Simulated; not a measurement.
# Molecular dynamics of CH5ClO2Si2

The run: molecular dynamics of CH5ClO2Si2, SMILES O=C[SiH2][SiH](O)Cl. Method and program: RKS BLYP-d3bjatm/6-31G*.

The geometry comes from this level: PBE0-D4/def2-TZVP. Figures and captions count atoms from 1; the log counts them from 0 in places.

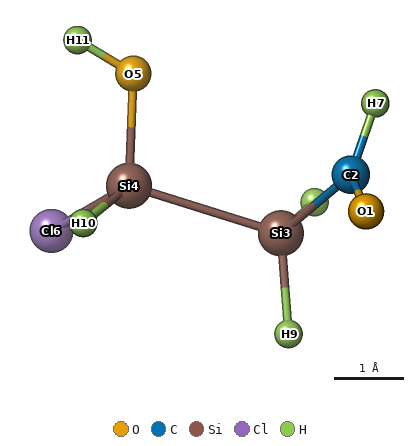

Figure 1. The structure as given in the input (ball-and-stick view, seen at a tilt; atoms are numbered from 1 in the order of the input).

The input
```yaml
crystal:
  periodic: [false, false, false]
  atoms:
    - {symbol: O, position_ang: [1.576607, -1.845724, 1.636813]}
    - {symbol: C, position_ang: [0.462435, -1.417774, 1.481015]}
    - {symbol: Si, position_ang: [0.115632, 0.445908, 1.121561]}
    - {symbol: Si, position_ang: [-0.002455, 0.673650, -1.203659]}
    - {symbol: O, position_ang: [-1.102022, -0.440275, -1.691277]}
    - {symbol: Cl, position_ang: [-0.617672, 2.582125, -1.688516]}
    - {symbol: H, position_ang: [-0.407649, -2.115534, 1.507939]}
    - {symbol: H, position_ang: [-1.194422, 0.831721, 1.710379]}
    - {symbol: H, position_ang: [1.220958, 1.265544, 1.675444]}
    - {symbol: H, position_ang: [1.296164, 0.493417, -1.899841]}
    - {symbol: H, position_ang: [-1.282274, -0.530158, -2.629356]}
basis:
  gaussian: {orbitals: "6-31G*"}
hamiltonian: {xc: {name: BLYP}, dispersion: d3bjatm}
md: {timestep: 0.5 fs, n_steps: 30, ensemble: nvt_langevin, temperature: 1000, initial_velocities: maxwell_boltzmann, friction: 0.01, seed: 337}
```

Machine: 4 threads of Arm Neoverse V2, 23 GiB of memory available, shared host.

Launch command:
```bash
dft run in.yaml --threads 4 --pin off --events-out ev --progress --plain --max-ram 10444MiB
```

The program's output
```
Functional definition: BLYP
  name "BLYP"
  cite "Becke, Phys. Rev. A 38, 3098 (1988) doi:10.1103/PhysRevA.38.3098"
  cite "Lee, Yang & Parr, Phys. Rev. B 37, 785 (1988) doi:10.1103/PhysRevB.37.785"
  parameter beta = 0.0042
  parameter a = 0.04918
  parameter b = 0.132
  parameter c = 0.2533
  parameter d = 0.349
  exchange = b88_x(beta = beta)
  correlation = lyp_c(a = a, b = b, c = c, d = d)
1292 factors; their error is unknown
mean field evaluation 1: about -33479.7341 eV, gradient 7.1e1 eV
mean field evaluation 2: about -33413.6963 eV, gradient 1.8e2 eV
mean field evaluation 4: about -33487.6297 eV, gradient 2.7e1 eV
mean field evaluation 8: about -33488.9039 eV, gradient 1.6e-1 eV
mean field evaluation 16: about -33488.8004 eV, gradient 1.0e-3 eV
mean field -33488.80043534 eV, -1230.6907164747 hartree, gradient 5.2e-5 eV, S^2 0.000000; 0 other end points of the search recorded, 0 dependent functions left out
the calculation of the forces begins
reference -33488.80080299 eV, -1230.6907299854 hartree; 36, 36 occupied and 76, 76 virtual orbitals, 1292 factors
md step     0: t =     0.00 fs  T =   909.1 K  F+E_penalty+E_count = -33489.45230104 eV  E_kin = 1.292600 eV  (29 SCF iters)
these checks for a lower state are left out or cut short: starts, cluster_reference, orbital_swaps, neighbouring_geometries, increment
1292 factors; their error is unknown
mean field -33488.78721017 eV, -1230.6902304587 hartree, gradient 1.3e-5 eV, S^2 0.000000; 0 other end points of the search recorded, 0 dependent functions left out
the calculation of the forces begins
reference -33488.78757710 eV, -1230.6902439429 hartree; 36, 36 occupied and 76, 76 virtual orbitals, 1292 factors
md step     1: t =     0.50 fs  T =   870.8 K  F+E_penalty+E_count = -33489.43924970 eV  E_kin = 1.238086 eV  (32 SCF iters, 3 dispersion substeps)
[... from here on the SCF iterations and repeated set-up lines of each step are left out, up to the last step ...]
md step     2: t =     1.00 fs  T =   853.8 K  F+E_penalty+E_count = -33489.40348013 eV  E_kin = 1.213960 eV  (32 SCF iters, 3 dispersion substeps)
md step     3: t =     1.50 fs  T =   808.5 K  F+E_penalty+E_count = -33489.34825186 eV  E_kin = 1.149519 eV  (32 SCF iters, 3 dispersion substeps)
md step     4: t =     2.00 fs  T =   710.3 K  F+E_penalty+E_count = -33489.29158134 eV  E_kin = 1.009956 eV  (32 SCF iters, 3 dispersion substeps)
md step     5: t =     2.50 fs  T =   674.7 K  F+E_penalty+E_count = -33489.25448131 eV  E_kin = 0.959382 eV  (31 SCF iters, 3 dispersion substeps)
md step     6: t =     3.00 fs  T =   659.8 K  F+E_penalty+E_count = -33489.24094419 eV  E_kin = 0.938195 eV  (32 SCF iters, 3 dispersion substeps)
md step     7: t =     3.50 fs  T =   636.2 K  F+E_penalty+E_count = -33489.23975552 eV  E_kin = 0.904604 eV  (32 SCF iters, 3 dispersion substeps)
md step     8: t =     4.00 fs  T =   666.3 K  F+E_penalty+E_count = -33489.24738828 eV  E_kin = 0.947377 eV  (32 SCF iters, 3 dispersion substeps)
md step     9: t =     4.50 fs  T =   686.7 K  F+E_penalty+E_count = -33489.25508571 eV  E_kin = 0.976374 eV  (32 SCF iters, 3 dispersion substeps)
md step    10: t =     5.00 fs  T =   749.8 K  F+E_penalty+E_count = -33489.24931240 eV  E_kin = 1.066129 eV  (32 SCF iters, 3 dispersion substeps)
md step    11: t =     5.50 fs  T =   708.1 K  F+E_penalty+E_count = -33489.22513125 eV  E_kin = 1.006820 eV  (32 SCF iters, 3 dispersion substeps)
md step    12: t =     6.00 fs  T =   694.8 K  F+E_penalty+E_count = -33489.18094049 eV  E_kin = 0.987974 eV  (32 SCF iters, 3 dispersion substeps)
md step    13: t =     6.50 fs  T =   679.5 K  F+E_penalty+E_count = -33489.11613044 eV  E_kin = 0.966169 eV  (32 SCF iters, 3 dispersion substeps)
md step    14: t =     7.00 fs  T =   620.2 K  F+E_penalty+E_count = -33489.03555011 eV  E_kin = 0.881811 eV  (32 SCF iters, 3 dispersion substeps)
md step    15: t =     7.50 fs  T =   581.1 K  F+E_penalty+E_count = -33488.95212669 eV  E_kin = 0.826303 eV  (32 SCF iters, 3 dispersion substeps)
md step    16: t =     8.00 fs  T =   543.6 K  F+E_penalty+E_count = -33488.88108835 eV  E_kin = 0.772969 eV  (32 SCF iters, 3 dispersion substeps)
md step    17: t =     8.50 fs  T =   499.7 K  F+E_penalty+E_count = -33488.83556041 eV  E_kin = 0.710501 eV  (32 SCF iters, 3 dispersion substeps)
md step    18: t =     9.00 fs  T =   476.6 K  F+E_penalty+E_count = -33488.81961206 eV  E_kin = 0.677711 eV  (30 SCF iters, 3 dispersion substeps)
md step    19: t =     9.50 fs  T =   438.0 K  F+E_penalty+E_count = -33488.82258313 eV  E_kin = 0.622761 eV  (32 SCF iters, 3 dispersion substeps)
md step    20: t =    10.00 fs  T =   453.1 K  F+E_penalty+E_count = -33488.82859131 eV  E_kin = 0.644179 eV  (32 SCF iters, 3 dispersion substeps)
md step    21: t =    10.50 fs  T =   437.8 K  F+E_penalty+E_count = -33488.83128035 eV  E_kin = 0.622427 eV  (32 SCF iters, 3 dispersion substeps)
md step    22: t =    11.00 fs  T =   442.9 K  F+E_penalty+E_count = -33488.82827382 eV  E_kin = 0.629741 eV  (32 SCF iters, 3 dispersion substeps)
md step    23: t =    11.50 fs  T =   437.6 K  F+E_penalty+E_count = -33488.81873008 eV  E_kin = 0.622272 eV  (32 SCF iters, 3 dispersion substeps)
md step    24: t =    12.00 fs  T =   442.2 K  F+E_penalty+E_count = -33488.80388289 eV  E_kin = 0.628715 eV  (32 SCF iters, 3 dispersion substeps)
md step    25: t =    12.50 fs  T =   402.5 K  F+E_penalty+E_count = -33488.78965055 eV  E_kin = 0.572283 eV  (32 SCF iters, 3 dispersion substeps)
md step    26: t =    13.00 fs  T =   400.6 K  F+E_penalty+E_count = -33488.78455554 eV  E_kin = 0.569577 eV  (32 SCF iters, 3 dispersion substeps)
md step    27: t =    13.50 fs  T =   410.8 K  F+E_penalty+E_count = -33488.79107026 eV  E_kin = 0.584086 eV  (32 SCF iters, 3 dispersion substeps)
md step    28: t =    14.00 fs  T =   427.6 K  F+E_penalty+E_count = -33488.80882029 eV  E_kin = 0.607977 eV  (32 SCF iters, 3 dispersion substeps)
md step    29: t =    14.50 fs  T =   471.6 K  F+E_penalty+E_count = -33488.83503713 eV  E_kin = 0.670523 eV  (32 SCF iters, 3 dispersion substeps)
these checks for a lower state are left out or cut short: starts, cluster_reference, orbital_swaps, neighbouring_geometries, increment
1292 factors; their error is unknown
mean field -33488.22242798 eV, -1230.6694750957 hartree, gradient 1.8e-5 eV, S^2 0.000000; 0 other end points of the search recorded, 0 dependent functions left out
the calculation of the forces begins
reference -33488.22279376 eV, -1230.6694885381 hartree; 36, 36 occupied and 76, 76 virtual orbitals, 1292 factors
1292 factors; their error is unknown
mean field evaluation 256: about -33487.0810 eV, gradient 2.6e1 eV
mean field -33488.22242798 eV, -1230.6694750957 hartree, gradient 1.8e-5 eV, S^2 0.000000; 1 other end points of the search recorded, 0 dependent functions left out
the calculation of the forces begins
reference -33488.22279376 eV, -1230.6694885381 hartree; 36, 36 occupied and 76, 76 virtual orbitals, 1292 factors
md step    30: t =    15.00 fs  T =   530.0 K  F+E_penalty+E_count = -33488.86475177 eV  E_kin = 0.753649 eV  (31 SCF iters, 3 dispersion substeps)
```

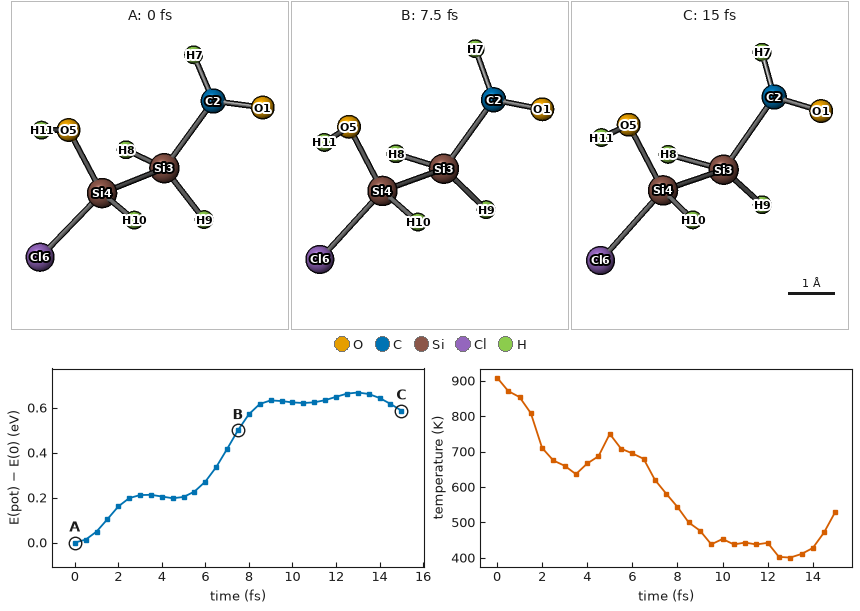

Figure 2. Frames of the molecular dynamics (ball-and-stick, seen at a tilt) above the curves, on which the letters mark them. The trajectory kept here has 31 frames over 15 fs. The temperature starts at 909 K, ranges from 401 to 909 K and averages 462 K over the second half. The potential energy ends 0.588 eV above its first value. After an unweighted best fit of the last frame on the first, the root-mean-square displacement is 0.25 Å, and H9 has moved furthest (0.51 Å).

```
Total energy: -33488.86511756 eV, -1230.6930935022 hartree
Atom 0 at     1.657287    -1.749665     1.545532 Å, force    -1.361117    -0.084786     0.200467 eV/Å
Atom 1 at     0.451534    -1.426919     1.596918 Å, force     3.177604     2.605280    -1.044186 eV/Å
Atom 2 at     0.146794     0.517879     1.112570 Å, force    -1.758148    -1.064862     0.446473 eV/Å
Atom 3 at    -0.024064     0.582105    -1.234866 Å, force     0.108842     1.129265     0.573447 eV/Å
Atom 4 at    -1.177447    -0.583994    -1.671207 Å, force     0.514854     0.891611    -0.914327 eV/Å
Atom 5 at    -0.641152     2.645189    -1.674640 Å, force     0.137765    -1.003949     0.079828 eV/Å
Atom 6 at    -0.311583    -2.105096     1.832456 Å, force    -1.699898    -1.692752     0.578832 eV/Å
Atom 7 at    -1.315305     0.980984     1.281661 Å, force     0.432211    -0.296485     0.191771 eV/Å
Atom 8 at     0.860126     1.284822     2.169159 Å, force     0.512845     0.204943    -0.440727 eV/Å
Atom 9 at     1.231534     0.460561    -1.990863 Å, force     0.248564    -0.168768    -0.417039 eV/Å
Atom 10 at    -1.249457    -0.451039    -2.664941 Å, force    -0.313522    -0.519497     0.745461 eV/Å
Dipole moment:    -0.137763    -0.210717    -0.174925 e Å
```

Trajectory as extended XYZ (Å, eV, eV/Å), 9 of the 31 frames kept, from step=0 to step=30
```
11
Properties=species:S:1:pos:R:3:forces:R:3 step=0 time_fs=0.0 energy=-33489.45230 temperature=909.1
O     1.5766   -1.8457    1.6368    1.9269  -0.7113   0.2453
C     0.4624   -1.4178    1.4810   -1.4234   0.5610  -0.1515
Si    0.1156    0.4459    1.1216   -0.0657   0.0721  -0.0977
Si   -0.0025    0.6736   -1.2037    0.7274   0.0863   0.4573
O    -1.1020   -0.4403   -1.6913   -0.5814  -0.7174   0.6232
Cl   -0.6177    2.5821   -1.6885   -0.2220   0.7996  -0.2079
H    -0.4076   -2.1155    1.5079   -0.3817  -0.1977  -0.0077
H    -1.1944    0.8317    1.7104   -0.1673   0.0976   0.0720
H     1.2210    1.2655    1.6754    0.1222   0.1102   0.0646
H     1.2962    0.4934   -1.8998    0.2247  -0.0180  -0.0892
H    -1.2823   -0.5302   -2.6294   -0.1597  -0.0823  -0.9083
11
Properties=species:S:1:pos:R:3:forces:R:3 step=4 time_fs=2.0 energy=-33489.29158 temperature=710.3
O     1.5854   -1.8356    1.6196    2.3018  -0.8803   0.2761
C     0.4643   -1.4205    1.4980    0.0213   2.3214  -0.3963
Si    0.1209    0.4467    1.1169    0.1288   0.0380   0.0138
Si   -0.0125    0.6567   -1.2098    1.5911   0.8242   0.7367
O    -1.1073   -0.4613   -1.6752   -0.9640  -0.7890  -1.7536
Cl   -0.6210    2.5972   -1.6872   -0.1394   0.3347  -0.1625
H    -0.3528   -2.0685    1.5462   -2.2584  -1.8118   0.1646
H    -1.1966    0.8541    1.6271   -0.4988   0.1165   0.2309
H     1.1718    1.2482    1.8018    0.1259   0.1013  -0.1565
H     1.3359    0.5002   -1.8751   -0.2766  -0.0271  -0.0445
H    -1.2420   -0.4461   -2.6743   -0.0318  -0.2280   1.0913
11
Properties=species:S:1:pos:R:3:forces:R:3 step=8 time_fs=4.0 energy=-33489.24739 temperature=666.3
O     1.5991   -1.8289    1.6032    1.4725  -0.5789   0.1910
C     0.4650   -1.4160    1.5134   -0.3900   1.2378  -0.3754
Si    0.1239    0.4528    1.1129    0.0231   0.0951   0.3651
Si   -0.0173    0.6389   -1.2171    1.8543   1.4004   1.0525
O    -1.1158   -0.4809   -1.6655   -0.8708  -0.4949  -2.7491
Cl   -0.6276    2.6106   -1.6855   -0.0508  -0.0944  -0.1060
H    -0.3769   -2.0911    1.5779   -1.0871  -0.9314   0.1629
H    -1.2135    0.8898    1.5660   -0.4198  -0.0018   0.2046
H     1.1202    1.2375    1.9180    0.0704   0.0293  -0.4129
H     1.3538    0.5120   -1.8504   -0.4089  -0.0936  -0.1550
H    -1.2051   -0.3848   -2.6922   -0.1930  -0.5677   1.8222
11
Properties=species:S:1:pos:R:3:forces:R:3 step=11 time_fs=5.5 energy=-33489.22513 temperature=708.1
O     1.6115   -1.8224    1.5903    0.3150  -0.1728   0.1087
C     0.4619   -1.4113    1.5231   -0.7541  -0.2860  -0.2130
Si    0.1260    0.4584    1.1092   -0.1828   0.1608   0.6811
Si   -0.0197    0.6263   -1.2214    1.7167   1.6214   1.2666
O    -1.1264   -0.4969   -1.6646   -0.4612  -0.2106  -1.7693
Cl   -0.6325    2.6199   -1.6850    0.0073  -0.3819  -0.0597
H    -0.4235   -2.1389    1.6118    0.4229   0.3199   0.0407
H    -1.2294    0.9160    1.5276   -0.2557  -0.1253   0.1420
H     1.0740    1.2417    1.9939    0.0379  -0.0647  -0.6074
H     1.3512    0.5186   -1.8404   -0.3458  -0.1535  -0.2764
H    -1.1788   -0.3452   -2.6581   -0.5003  -0.7073   0.6867
11
Properties=species:S:1:pos:R:3:forces:R:3 step=15 time_fs=7.5 energy=-33488.95213 temperature=581.1
O     1.6315   -1.8102    1.5737   -1.0848   0.2641   0.0678
C     0.4591   -1.4075    1.5356   -0.2785  -1.3288  -0.0816
Si    0.1301    0.4676    1.1052   -0.5510   0.1150   0.9451
Si   -0.0223    0.6119   -1.2271    1.2454   1.6871   1.5343
O    -1.1438   -0.5197   -1.6702    0.1552  -0.2036   1.2832
Cl   -0.6376    2.6307   -1.6853    0.0614  -0.6850  -0.0080
H    -0.4610   -2.1873    1.6624    1.3484   1.1266  -0.1051
H    -1.2542    0.9397    1.4733   -0.0188  -0.2563   0.0835
H     1.0115    1.2480    2.0720    0.0745  -0.1139  -0.7602
H     1.3305    0.5225   -1.8421   -0.0952  -0.2281  -0.4654
H    -1.1525   -0.3135   -2.5912   -0.8566  -0.3771  -2.4935
11
Properties=species:S:1:pos:R:3:forces:R:3 step=19 time_fs=9.5 energy=-33488.82258 temperature=438.0
O     1.6482   -1.7977    1.5599   -2.0300   0.5395   0.1200
C     0.4549   -1.4062    1.5536    0.6100  -1.5130  -0.1836
Si    0.1372    0.4816    1.1014   -1.1409  -0.1520   1.0448
Si   -0.0225    0.6013   -1.2294    0.5062   1.6100   1.5820
O    -1.1566   -0.5417   -1.6720    0.4538   0.2879   0.6834
Cl   -0.6407    2.6379   -1.6841    0.1024  -0.8692   0.0313
H    -0.4509   -2.2051    1.7058    1.4170   1.2729  -0.1422
H    -1.2817    0.9607    1.4207    0.2728  -0.3687   0.0275
H     0.9405    1.2518    2.1250    0.2798  -0.0056  -0.7034
H     1.2948    0.5166   -1.8520    0.3808  -0.2719  -0.7053
H    -1.1488   -0.3077   -2.6017   -0.8519  -0.5299  -1.7546
11
Properties=species:S:1:pos:R:3:forces:R:3 step=22 time_fs=11.0 energy=-33488.82827 temperature=442.9
O     1.6555   -1.7862    1.5543   -2.2911   0.5441   0.1595
C     0.4509   -1.4085    1.5662    1.3227  -0.9560  -0.3044
Si    0.1410    0.4912    1.1030   -1.4480  -0.4172   0.8711
Si   -0.0222    0.5952   -1.2322   -0.1607   1.5288   1.6268
O    -1.1649   -0.5559   -1.6684    0.5306   0.8815  -1.3080
Cl   -0.6411    2.6421   -1.6817    0.1250  -0.9472   0.0446
H    -0.4173   -2.1849    1.7375    0.9730   0.8627  -0.0937
H    -1.2923    0.9765    1.3796    0.3411  -0.3997   0.0459
H     0.8928    1.2555    2.1495    0.4587   0.1148  -0.5656
H     1.2617    0.5063   -1.8634    0.8690  -0.2960  -0.9421
H    -1.1673   -0.3212   -2.6483   -0.7202  -0.9157   0.4658
11
Properties=species:S:1:pos:R:3:forces:R:3 step=26 time_fs=13.0 energy=-33488.78456 temperature=400.6
O     1.6582   -1.7694    1.5489   -1.9954   0.3008   0.1984
C     0.4487   -1.4182    1.5826    2.4958   0.8417  -0.6692
Si    0.1447    0.5055    1.1070   -1.6986  -0.7810   0.6709
Si   -0.0241    0.5871   -1.2346   -0.4517   1.4114   1.3806
O    -1.1735   -0.5731   -1.6666    0.5035   1.1559  -2.4345
Cl   -0.6408    2.6461   -1.6782    0.1334  -1.0073   0.0629
H    -0.3515   -2.1415    1.7784   -0.4525  -0.4689   0.1998
H    -1.3027    0.9894    1.3376    0.3990  -0.3859   0.0783
H     0.8567    1.2678    2.1687    0.5731   0.1981  -0.4561
H     1.2317    0.4917   -1.9088    0.9723  -0.2875  -0.9469
H    -1.2010   -0.3653   -2.6934   -0.4789  -0.9772   1.9160
11
Properties=species:S:1:pos:R:3:forces:R:3 step=30 time_fs=15.0 energy=-33488.86475 temperature=530.0
O     1.6573   -1.7497    1.5455   -1.3611  -0.0848   0.2005
C     0.4515   -1.4269    1.5969    3.1776   2.6053  -1.0442
Si    0.1468    0.5179    1.1126   -1.7581  -1.0649   0.4465
Si   -0.0241    0.5821   -1.2349    0.1088   1.1293   0.5734
O    -1.1774   -0.5840   -1.6712    0.5149   0.8916  -0.9143
Cl   -0.6412    2.6452   -1.6746    0.1378  -1.0039   0.0798
H    -0.3116   -2.1051    1.8325   -1.6999  -1.6928   0.5788
H    -1.3153    0.9810    1.2817    0.4322  -0.2965   0.1918
H     0.8601    1.2848    2.1692    0.5128   0.2049  -0.4407
H     1.2315    0.4606   -1.9909    0.2486  -0.1688  -0.4170
H    -1.2495   -0.4510   -2.6649   -0.3135  -0.5195   0.7455
```

Results in brief

| quantity | value |
| --- | --- |
| outcome | finished |
| mean temperature over the second half | 462 K |
| trajectory | 30 steps, 15 fs |
| ensemble | nvt_langevin |
| temperature in the input | 1000 K |
| time step | 0.5 fs |
| potential energy (last step) | −33488.8651 eV |
| mean-field energy (last step) | −33488.2228 eV |
| dispersion energy (last step) | −0.6423 eV |
| SCF solution under orbital rotations (last step) | stable |
| largest force (length of the vector) (last step) | 4.240 eV/Å |
| dipole moment (last step) | 1.47 D |
| wall time | 39 s (CPU time 2.5 min) |
| peak memory | 0.16 GiB |

So short a trajectory is not equilibrated. The logged temperature at the start can lie below the typed one, since it is counted over all degrees of freedom. The temperature stays far from the 1000 K of the thermostat over the second half: the run isn't equilibrated.
